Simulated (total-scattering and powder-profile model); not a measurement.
# Thermal motion in the pair distribution function of BaMo₆S₈

BaMo₆S₈ in the triclinic space group P1̄; a = 6.590 Å, b = 6.650 Å, c = 6.690 Å, α = 88.7°, β = 88.8° and γ = 88.1°. G(r) was computed for X-rays from the same positions with three strengths of thermal motion, and cut at Q = 24 Å⁻¹.

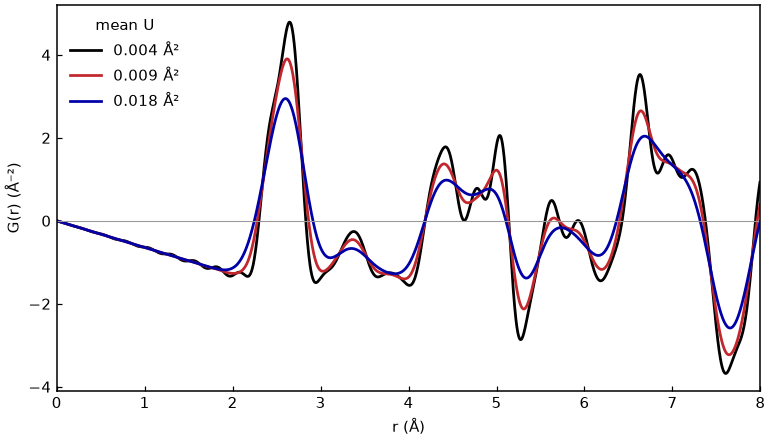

The highest peak shown, at 2.65 Å, sinks from 4.8 to 2.9 Å⁻² as the mean square displacement of the atoms (along one direction) goes from 0.004 to 0.018 Å². A pair's distance spreads by the displacements of both atoms, so its peak has the variance Uᵢ + Uⱼ; the number of pairs, and with it the area, stays. In this model the atoms move independently. Real neighbours move partly together, which keeps the first peaks sharper.
